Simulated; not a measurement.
# Formation energies of native defects in SrO

Native defects in SrO (Fm3̄m): a Sr interstitial (Sr_i), placed in a void with 8 neighbours; an O vacancy (V_O); an O interstitial (O_i), placed in a void with 8 neighbours. All were run with HSE06. Each line is the lowest formation energy of one defect, its slope the charge, its dots the transition levels.

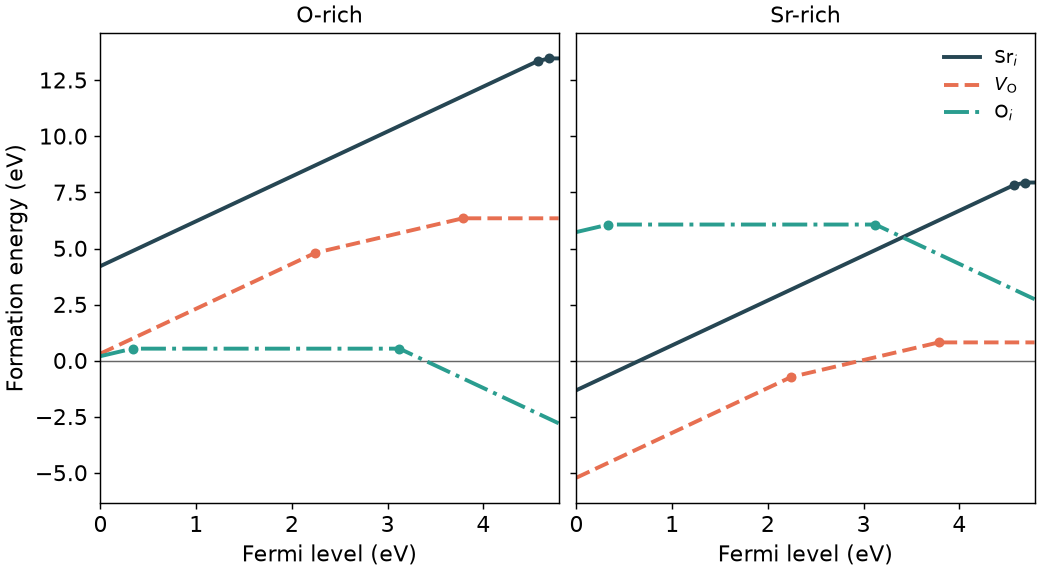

Under O-rich conditions the cheapest of these three at the valence edge is O_i (+1, 0.20 eV), and it stays so at the conduction edge (−2, −2.79 eV). Under Sr-rich conditions the cheapest of these three at the valence edge is V_O (+2, −5.21 eV), and it stays so at the conduction edge (0, 0.82 eV). Antisites weren't run.

```
defect  charge states  transition levels above the valence edge (eV)
  Sr_i       +2 to −1                 +2/+1 at 4.57 and +1/0 at 4.69
   V_O        +2 to 0                 +2/+1 at 2.24 and +1/0 at 3.78
   O_i       +1 to −2                  +1/0 at 0.33 and 0/−2 at 3.12
```

Charged states carry finite-size corrections of up to 1.32 eV. Levels within about 0.2 eV of a band edge can't be told from shallow ones in a cell of 54 atoms. Where a line runs below zero the crystal would take up the defect until the Fermi level has moved. The gap is 4.79 eV in HSE06. Compounds other than the host aren't considered in these limits.

Unless a measurement is named, the values are calculated.

Measured cost of this study's runs, whether or not they are used above, all on 8 threads of Arm Neoverse V2, shared host:

| run | level | formula | atoms | charge | k-mesh | cutoff | runs | wall time |
| --- | --- | --- | --- | --- | --- | --- | --- | --- |
| relaxation of atoms | HSE06, spin-polarised | Sr28O27; Sr27O26; Sr27O28 | 53 to 55 | -2 to +1 | 1×1×1 | 420 eV | 8 | 3.6 to 10 min each |
| relaxation of atoms | HSE06 | Sr28O27; Sr27O26; Sr27O28 | 53 to 55 | -2 to +2 | 1×1×1 | 420 eV | 6 | 1.8 to 4.3 min each |
| SCF and fields at the nuclei, from a saved state | HSE06, spin-polarised | Sr28O27; Sr27O26; Sr27O28 | 53 to 55 | -2 to +1 | 1×1×1 | 420 eV | 8 | 4.8 to 13 min each |
| SCF, from a saved state | HSE06 | Sr28O27; Sr27O26; Sr27O28 | 53 to 55 | -2 to +2 | 1×1×1 | 420 eV | 6 | 1.9 to 3 min each |
| SCF and bands | HSE06 | SrO | 2 | 0 | 3×3×3 | 420 eV | 3 | 3.3 to 3.8 min each |
| place-levels (post-processing) | HSE06 | Sr28O27; Sr27O26; Sr27O28 | 53 to 55 | 0 | – | – | 3 | 0.19 to 0.3 s each |

Each time is that of one step. Some steps read the files of earlier runs, which need not all be listed here.
